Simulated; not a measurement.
# Relaxation around Br on the S site in Al₂HgS₄

Br on the S site in Al₂HgS₄, a crystal with space group I4̄: neutral, in a supercell of 56 atoms whose total spin moment was set to 1 μB. The atoms were relaxed with PBEsol.

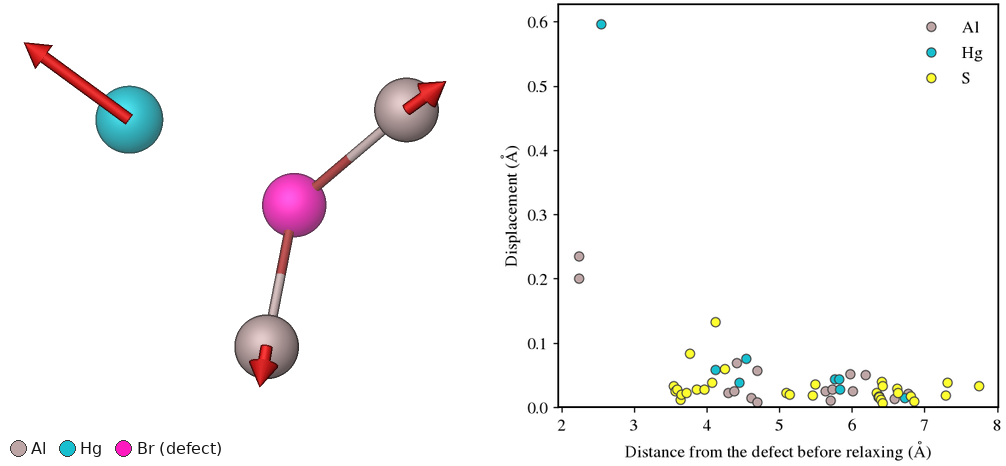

Left: the surroundings of the defect before relaxing, with arrows 3 times as long as the displacements. Right: how far each other atom moves.

The nearest neighbours of the Br atom are two Al. Their distance from it grows from 2.24 to 2.48 Å on average. The largest displacement of another atom is 0.60 Å; beyond 5.5 Å, half the shortest distance between a defect and its periodic image, no atom moves by more than 0.06 Å.

Measured cost: 31 s on 4 threads of AMD EPYC 9R45 (Zen 5), shared host (relaxation of atoms, PBEsol, spin-polarised, Al16Hg8S31Br, 56 atoms, k-mesh 1×1×1, cutoff 420 eV).
